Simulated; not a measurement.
# SiGeHF (singlet): correlated methods under varied settings at distance Ge2–Si3 = 2.275 Å

Aim: run SiGeHF (singlet) at one geometry under a spread of methods and options, and see what each costs and gives.

Computed with an electronic-structure code, Gaussian basis. Level: the settings change from run to run.

50 further runs of the same task are left out: 2 for a mislabelled method, 1 for a known fault of the program, 44 that didn't finish, 3 set aside as unsound or not needed.

## Step 1: The system

The geometry derives from a PBE0/def2-TZVP stationary point (not a proven minimum). One bond is set to the value named and the two fragments are kept rigid. No spin-orbit coupling is included. The filled d shell of Ge may be among the frozen orbitals whatever the setting's name suggests; the logs give the count.

4 atoms, charge 0, spin multiplicity 1.

Atoms are counted from 1 here; the program's logs count them from 0.

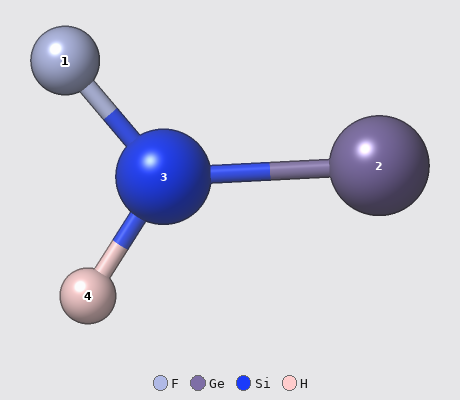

The structure; fluorine light blue, germanium purple, silicon blue, hydrogen pink; atoms are numbered from 1 in the order of the file.

## Step 2: CISD/cc-pVDZ

in.yaml

```yaml
crystal:
  periodic: [false, false, false]
  atoms:
    - {symbol: F, position_ang: [0.000000, -0.570508, -2.366098]}
    - {symbol: Ge, position_ang: [0.000000, -0.053434, 1.081331]}
    - {symbol: Si, position_ang: [0.000000, 0.458218, -1.135107]}
    - {symbol: H, position_ang: [0.000000, 1.836321, -1.702238]}
basis:
  gaussian: {orbitals: cc-pVDZ}
correlation: {active_space: {ras: {orbitals: [8, 0, 36], electrons: 16, max_holes: 2, max_particles: 2}, fixed_orbitals: true}}
scf: {lower_state_search: light}
```

On the command line:

```console
> dft run in.yaml --threads 1 --pin off --events-out ev --progress --plain --max-ram 2393MiB
```

The program printed:

```text
Functional definition: HF
  name "HF"
  cite "Fock, Z. Phys. 61, 126 (1930) doi:10.1007/BF01340294"
  parent pbe
  exchange = exact_x
  correlation = 0
685 factors; integrals over basis functions are off by at most 1.1e-3 eV
mean field evaluation 1: about -67054.3789 eV, gradient 2.4e1 eV
mean field evaluation 2: about -67054.3841 eV, gradient 2.4e1 eV
mean field evaluation 4: about -67055.9461 eV, gradient 1.9e0 eV
mean field evaluation 8: about -67055.9758 eV, gradient 2.0e-3 eV
mean field evaluation 16: about -67055.8207 eV, gradient 2.2e0 eV
mean field -67055.97577791 eV, -2464.2616576655 hartree, gradient 2.8e-6 eV, S^2 0.000000; 3 other end points of the search recorded, 0 dependent functions left out
reference -67055.97577791 eV, -2464.2616576655 hartree; 28, 28 occupied and 36, 36 virtual orbitals, 685 factors
state -67064.99895204 eV, -2464.5932531986 hartree
Total energy: -67064.99895204 eV, -2464.5932531986 hartree
```

Run time: 3.3 s. Hardware: 1 thread of Arm Neoverse V1, shared host.

From the report: 61,345 determinants.

## Step 3: CCSD(T) on UHF/def2-SVP

in.yaml

```yaml
crystal:
  periodic: [false, false, false]
  atoms:
    - {symbol: F, position_ang: [0.000000, -0.570508, -2.366098]}
    - {symbol: Ge, position_ang: [0.000000, -0.053434, 1.081331]}
    - {symbol: Si, position_ang: [0.000000, 0.458218, -1.135107]}
    - {symbol: H, position_ang: [0.000000, 1.836321, -1.702238]}
basis:
  gaussian: {orbitals: def2-SVP}
magnetization: {spin_polarized: true, initial_magnetization: 0}
correlation: {method: ccsd_t, electrons: outside_noble_gas}
output: {forces: true}
```

The command is unchanged.

The program printed:

```text
Functional definition: HF
  name "HF"
  cite "Fock, Z. Phys. 61, 126 (1930) doi:10.1007/BF01340294"
  parent pbe
  exchange = exact_x
  correlation = 0
662 factors; integrals over basis functions are off by at most 1.2e-3 eV
mean field evaluation 1: about -67043.3291 eV, gradient 1.7e1 eV
mean field evaluation 2: about -67043.3338 eV, gradient 1.7e1 eV
mean field evaluation 4: about -67044.8523 eV, gradient 1.4e0 eV
mean field evaluation 8: about -67044.8807 eV, gradient 2.3e-3 eV
mean field evaluation 16: about -67044.9276 eV, gradient 4.3e-1 eV
mean field evaluation 32: about -67045.2198 eV, gradient 8.7e-3 eV
mean field evaluation 64: about -67044.9486 eV, gradient 6.5e-2 eV
mean field evaluation 96: about -67045.2197 eV, gradient 3.3e-2 eV
mean field evaluation 128: about -67044.9520 eV, gradient 5.0e-3 eV
mean field evaluation 160: about -67045.2198 eV, gradient 2.0e-6 eV
mean field evaluation 192: about -67045.1946 eV, gradient 1.5e-1 eV
mean field evaluation 224: about -67045.2180 eV, gradient 8.3e-2 eV
mean field evaluation 256: about -67043.7893 eV, gradient 8.8e0 eV
mean field evaluation 288: about -67044.8807 eV, gradient 9.2e-4 eV
mean field evaluation 320: about -67044.9494 eV, gradient 5.1e-2 eV
mean field evaluation 352: about -67045.2198 eV, gradient 1.1e-3 eV
mean field evaluation 384: about -67043.1601 eV, gradient 1.6e-2 eV
mean field evaluation 416: about -67043.0115 eV, gradient 3.0e0 eV
mean field evaluation 448: about -67042.1385 eV, gradient 4.1e-2 eV
mean field evaluation 480: about -67041.8138 eV, gradient 8.1e0 eV
mean field evaluation 512: about -67045.2196 eV, gradient 6.0e-2 eV
mean field evaluation 544: about -67043.0061 eV, gradient 2.3e-1 eV
mean field evaluation 576: about -67042.1378 eV, gradient 1.2e-1 eV
mean field evaluation 608: about -67044.8807 eV, gradient 5.5e-6 eV
mean field evaluation 640: about -67043.1602 eV, gradient 3.8e-4 eV
mean field evaluation 672: about -67041.6091 eV, gradient 1.3e-2 eV
mean field evaluation 704: about -67042.4986 eV, gradient 6.5e0 eV
mean field evaluation 736: about -67045.2146 eV, gradient 2.6e-1 eV
mean field evaluation 768: about -67043.6898 eV, gradient 5.5e0 eV
mean field evaluation 800: about -67043.0248 eV, gradient 3.0e-1 eV
mean field evaluation 832: about -67042.1313 eV, gradient 3.3e-1 eV
mean field evaluation 864: about -67042.1362 eV, gradient 9.5e-1 eV
mean field evaluation 896: about -67041.5166 eV, gradient 2.2e-2 eV
mean field evaluation 928: about -67041.4824 eV, gradient 1.5e0 eV
mean field -67045.21977868 eV, -2463.8663819841 hartree, gradient 3.7e-6 eV, S^2 1.023128; 20 other end points of the search recorded, 0 dependent functions left out
determinant -67045.21977868 eV, -2463.8663819841 hartree, with singles and doubles -67054.83587528 eV, -2464.2197670165 hartree
determinant -67044.95202400 eV, -2463.8565421812 hartree, with singles and doubles -67055.00578612 eV, -2464.2260111244 hartree
determinant -67044.88066767 eV, -2463.8539198846 hartree, with singles and doubles -67055.04566193 eV, -2464.2274765336 hartree
determinant -67043.29351706 eV, -2463.7955931754 hartree, with singles and doubles -67052.98450466 eV, -2464.1517304010 hartree
determinant -67043.16016292 eV, -2463.7906925013 hartree, with singles and doubles -67053.20914742 eV, -2464.1599858699 hartree
determinant -67043.02645898 eV, -2463.7857789721 hartree, with singles and doubles -67052.98575122 eV, -2464.1517762113 hartree
determinant -67043.00197732 eV, -2463.7848792877 hartree, with singles and doubles -67053.01947032 eV, -2464.1530153651 hartree
determinant -67042.13863673 eV, -2463.7531521062 hartree, with singles and doubles -67051.90510942 eV, -2464.1120633575 hartree
determinant -67045.21977868 eV, -2463.8663819841 hartree, with singles and doubles -67054.84457949 eV, -2464.2200868900 hartree
determinant -67044.95202400 eV, -2463.8565421812 hartree, with singles and doubles -67055.02200155 eV, -2464.2266070307 hartree
determinant -67044.88066767 eV, -2463.8539198846 hartree, with singles and doubles -67055.04578900 eV, -2464.2274812032 hartree
mean field evaluation 960: about -67044.8807 eV, gradient 5.5e-6 eV
20 core orbitals not correlated: weight in the atoms' cores, before any rotation towards them, 1.000 or more for the frozen orbitals, at most 0.000 for the correlated occupied ones
reference -67044.88066767 eV, -2463.8539198846 hartree; 8, 8 occupied and 41, 41 virtual orbitals, 662 factors
second order -9.29598792 eV of doubles, -0.00000000 eV of singles
cycle   1  -10.16512134 eV  change   -1.7e-8 eV  update   2.5e-6
cycle   2  -10.16512214 eV  change   -7.9e-7 eV  update   1.8e-6
perturbative correction -0.29210736 eV, -0.0107347476 hartree
the calculation of the forces begins
Total energy: -67055.33789717 eV, -2464.2382159806 hartree
Atom 0 at     0.000000    -0.570508    -2.366098 Å, force    -0.000000    -0.801023    -0.912031 eV/Å
Atom 1 at     0.000000    -0.053434     1.081331 Å, force    -0.000000    -0.086969     0.430976 eV/Å
Atom 2 at     0.000000     0.458218    -1.135107 Å, force     0.000000     0.912973     0.415936 eV/Å
Atom 3 at     0.000000     1.836321    -1.702238 Å, force     0.000000    -0.024981     0.065118 eV/Å
Dipole moment:    -0.000000     0.141429     0.157376 e Å
```

Wall time 56 s (1 thread of Arm Neoverse V1, shared host).

From the report: ⟨S²⟩ of the determinant 0.000 (pure singlet: 0.00); correlation -10.4572 eV; T1 0.017; largest double amplitude 0.16.

## Step 4: BCCD(T)/6-31G

Changes to in.yaml since step 3:

```diff
@@ -8,5 +8,6 @@
 basis:
-  gaussian: {orbitals: def2-SVP}
+  gaussian: {orbitals: 6-31G}
 magnetization: {spin_polarized: true, initial_magnetization: 0}
-correlation: {method: ccsd_t, electrons: outside_noble_gas}
-output: {forces: true}
+hamiltonian: {xc: {name: B3LYP}}
+correlation: {method: bccd_t, electrons: valence}
+scf: {lower_state_search: full}
```

Launched as before.

The program printed:

```text
Functional definition: B3LYP
  name "B3LYP"
  cite "Stephens, Devlin, Chabalowski & Frisch, J. Phys. Chem. 98, 11623 (1994) doi:10.1021/j100096a001"
  cite "Becke, Phys. Rev. A 38, 3098 (1988) doi:10.1103/PhysRevA.38.3098"
  cite "Lee, Yang & Parr, Phys. Rev. B 37, 785 (1988) doi:10.1103/PhysRevB.37.785"
  cite "Vosko, Wilk & Nusair, Can. J. Phys. 58, 1200 (1980) doi:10.1139/p80-159"
  parameter a0 = 0.2
  parameter ax = 0.72
  parameter ac = 0.81
  exchange = (1 - a0 - ax)*slater_x + ax*b88_x + a0*exact_x
  correlation = (1 - ac)*vwn_rpa_c + ac*lyp_c
497 factors; integrals over basis functions are off by at most 2.5e-4 eV
mean field evaluation 1: about -67116.5959 eV, gradient 2.2e1 eV
mean field evaluation 2: about -67116.6134 eV, gradient 2.2e1 eV
mean field evaluation 4: about -67118.1382 eV, gradient 2.9e0 eV
mean field evaluation 8: about -67118.2244 eV, gradient 7.7e-2 eV
mean field evaluation 16: about -67118.2244 eV, gradient 2.8e-6 eV
mean field evaluation 32: about -67116.5959 eV, gradient 2.2e1 eV
mean field evaluation 64: about -67118.2522 eV, gradient 1.8e-1 eV
mean field evaluation 96: about -67082.9153 eV, gradient 9.4e1 eV
mean field evaluation 128: about -67118.2244 eV, gradient 2.1e-3 eV
mean field -67118.25814462 eV, -2466.5504924252 hartree, gradient 3.4e-6 eV, S^2 0.395150; 13 other end points of the search recorded, 0 dependent functions left out
15 core orbitals not correlated: weight in the atoms' cores, before any rotation towards them, 1.000 or more for the frozen orbitals, at most 0.000 for the correlated occupied ones
reference -67044.67152664 eV, -2463.8462340933 hartree; 13, 13 occupied and 25, 25 virtual orbitals, 497 factors
second order -10.57078876 eV of doubles, -0.43695470 eV of singles
cycle   1  -10.23047028 eV  change    7.5e-1 eV  update   1.1e-1
cycle   2  -10.58704988 eV  change   -3.6e-1 eV  update   5.7e-2
cycle   3  -10.71230720 eV  change   -1.3e-1 eV  update   2.5e-2
cycle   4  -10.73000290 eV  change   -1.8e-2 eV  update   1.8e-2
cycle   5  -10.73290055 eV  change   -2.9e-3 eV  update   1.4e-2
cycle   6  -10.74681361 eV  change   -1.4e-2 eV  update   1.3e-2
cycle   7  -10.76376181 eV  change   -1.7e-2 eV  update   1.1e-2
cycle   8  -10.79654034 eV  change   -3.3e-2 eV  update   9.1e-3
cycle   9  -10.78702081 eV  change    9.5e-3 eV  update   8.6e-3
cycle  10  -10.81011073 eV  change   -2.3e-2 eV  update   7.1e-3
cycle  11  -10.78144558 eV  change    2.9e-2 eV  update   8.2e-3
cycle  12  -10.79720543 eV  change   -1.6e-2 eV  update   3.2e-3
cycle  13  -10.78218804 eV  change    1.5e-2 eV  update   4.3e-3
cycle  14  -10.77764101 eV  change    4.5e-3 eV  update   1.6e-3
cycle  15  -10.77380886 eV  change    3.8e-3 eV  update   5.3e-4
cycle  16  -10.77499042 eV  change   -1.2e-3 eV  update   2.6e-4
cycle  17  -10.77550328 eV  change   -5.1e-4 eV  update   7.5e-5
cycle  18  -10.77538418 eV  change    1.2e-4 eV  update   3.0e-5
cycle  19  -10.77538117 eV  change    3.0e-6 eV  update   1.3e-5
perturbative correction -0.21527567 eV, -0.0079112350 hartree
Total energy: -67055.66218348 eV, -2464.2501332825 hartree
```

Wall time 19 s (1 thread of Arm Neoverse V1, shared host).

From the report: ⟨S²⟩ of the determinant 0.395 (pure singlet: 0.00); correlation -10.9907 eV; largest double amplitude 0.19.

## Step 5: CCSD on UHF/cc-pVDZ

Changes to in.yaml since step 4:

```diff
@@ -8,6 +8,4 @@
 basis:
-  gaussian: {orbitals: 6-31G}
+  gaussian: {orbitals: cc-pVDZ}
 magnetization: {spin_polarized: true, initial_magnetization: 0}
-hamiltonian: {xc: {name: B3LYP}}
-correlation: {method: bccd_t, electrons: valence}
-scf: {lower_state_search: full}
+correlation: {method: ccsd, electrons: valence}
```

Launched as before.

The program printed:

```text
Functional definition: HF
  name "HF"
  cite "Fock, Z. Phys. 61, 126 (1930) doi:10.1007/BF01340294"
  parent pbe
  exchange = exact_x
  correlation = 0
685 factors; integrals over basis functions are off by at most 1.1e-3 eV
mean field evaluation 1: about -67054.3789 eV, gradient 1.7e1 eV
mean field evaluation 2: about -67054.3841 eV, gradient 1.7e1 eV
mean field evaluation 4: about -67055.9461 eV, gradient 1.4e0 eV
mean field evaluation 8: about -67055.9758 eV, gradient 2.8e-3 eV
mean field evaluation 16: about -67056.2271 eV, gradient 7.8e-1 eV
mean field evaluation 32: about -67056.3205 eV, gradient 4.1e-6 eV
mean field evaluation 64: about -67056.0439 eV, gradient 2.6e-2 eV
mean field evaluation 96: about -67055.9570 eV, gradient 1.2e0 eV
mean field evaluation 128: about -67056.2753 eV, gradient 1.2e0 eV
mean field evaluation 160: about -67056.3200 eV, gradient 1.3e-1 eV
mean field evaluation 192: about -67056.2753 eV, gradient 1.2e0 eV
mean field evaluation 224: about -67056.3205 eV, gradient 2.8e-3 eV
mean field evaluation 256: about -67056.3205 eV, gradient 2.0e-3 eV
mean field evaluation 288: about -67054.2554 eV, gradient 6.4e-3 eV
mean field evaluation 320: about -67054.3736 eV, gradient 1.5e-1 eV
mean field evaluation 352: about -67053.2032 eV, gradient 3.6e-3 eV
mean field evaluation 384: about -67052.7163 eV, gradient 3.1e-2 eV
mean field evaluation 416: about -67056.3205 eV, gradient 4.9e-4 eV
mean field evaluation 448: about -67052.7209 eV, gradient 1.4e1 eV
mean field evaluation 480: about -67052.7208 eV, gradient 1.4e-1 eV
mean field evaluation 512: about -67054.2554 eV, gradient 1.1e-3 eV
mean field evaluation 544: about -67053.1910 eV, gradient 4.8e-1 eV
mean field evaluation 576: about -67056.3199 eV, gradient 1.4e-1 eV
mean field evaluation 608: about -67052.8977 eV, gradient 3.7e0 eV
mean field evaluation 640: about -67054.0917 eV, gradient 3.5e-3 eV
mean field evaluation 672: about -67054.2438 eV, gradient 5.2e0 eV
mean field evaluation 704: about -67053.2041 eV, gradient 1.4e-1 eV
mean field evaluation 736: about -67052.6395 eV, gradient 2.2e-1 eV
mean field -67056.32052731 eV, -2464.2743269720 hartree, gradient 1.3e-6 eV, S^2 1.023909; 20 other end points of the search recorded, 0 dependent functions left out
determinant -67056.32052731 eV, -2464.2743269720 hartree, with singles and doubles -67066.42586758 eV, -2464.6456913772 hartree
determinant -67056.04555182 eV, -2464.2642218093 hartree, with singles and doubles -67066.59315147 eV, -2464.6518389469 hartree
determinant -67055.97577791 eV, -2464.2616576655 hartree, with singles and doubles -67066.63145128 eV, -2464.6532464391 hartree
determinant -67054.37447184 eV, -2464.2028107527 hartree, with singles and doubles -67064.56432412 eV, -2464.5772809170 hartree
determinant -67054.25540897 eV, -2464.1984352728 hartree, with singles and doubles -67064.80477318 eV, -2464.5861172570 hartree
determinant -67054.09168136 eV, -2464.1924183943 hartree, with singles and doubles -67064.56477221 eV, -2464.5772973839 hartree
determinant -67054.07218336 eV, -2464.1917018558 hartree, with singles and doubles -67064.59702174 eV, -2464.5784825323 hartree
determinant -67053.20318219 eV, -2464.1597666519 hartree, with singles and doubles -67063.48135298 eV, -2464.5374824615 hartree
determinant -67056.32052731 eV, -2464.2743269720 hartree, with singles and doubles -67066.43389039 eV, -2464.6459862102 hartree
determinant -67056.04555182 eV, -2464.2642218093 hartree, with singles and doubles -67066.60960557 eV, -2464.6524436239 hartree
determinant -67055.97577791 eV, -2464.2616576655 hartree, with singles and doubles -67066.63169632 eV, -2464.6532554442 hartree
15 core orbitals not correlated: weight in the atoms' cores, before any rotation towards them, 1.000 or more for the frozen orbitals, at most 0.000 for the correlated occupied ones
reference -67055.97577791 eV, -2464.2616576655 hartree; 13, 13 occupied and 36, 36 virtual orbitals, 685 factors
second order -9.80419492 eV of doubles, -0.00000000 eV of singles
cycle   1  -10.65591754 eV  change    8.7e-7 eV  update   2.8e-6
Total energy: -67066.63169545 eV, -2464.6532554122 hartree
```

Run time: 51 s. Hardware: 1 thread of Arm Neoverse V1, shared host.

From the report: ⟨S²⟩ of the determinant 0.000 (pure singlet: 0.00); correlation -10.6559 eV; T1 0.014; largest double amplitude 0.15.

## Step 6: All runs side by side

```
                            level         correlated  functions  energy (eV)   time
                     CISD/cc-pVDZ  outside noble gas         64  -67064.9990  3.3 s
          CCSD(T) on UHF/def2-SVP  outside noble gas         69  -67055.3379   56 s
BCCD(T)/6-31G (on B3LYP orbitals)            valence         53  -67055.6622   19 s
              CCSD on UHF/cc-pVDZ            valence         64  -67066.6317   51 s
```

## Step 7: What came out

```
quantity                          value
    runs                              4
quickest            CISD/cc-pVDZ, 3.3 s
 slowest  CCSD(T) on UHF/def2-SVP, 56 s
```

Total energies in different bases, with other cores or another treatment of relativity can't be set against each other. CCSD(T) on UHF/def2-SVP took 17 times as long as CISD/cc-pVDZ; the jobs differ in more than the method.
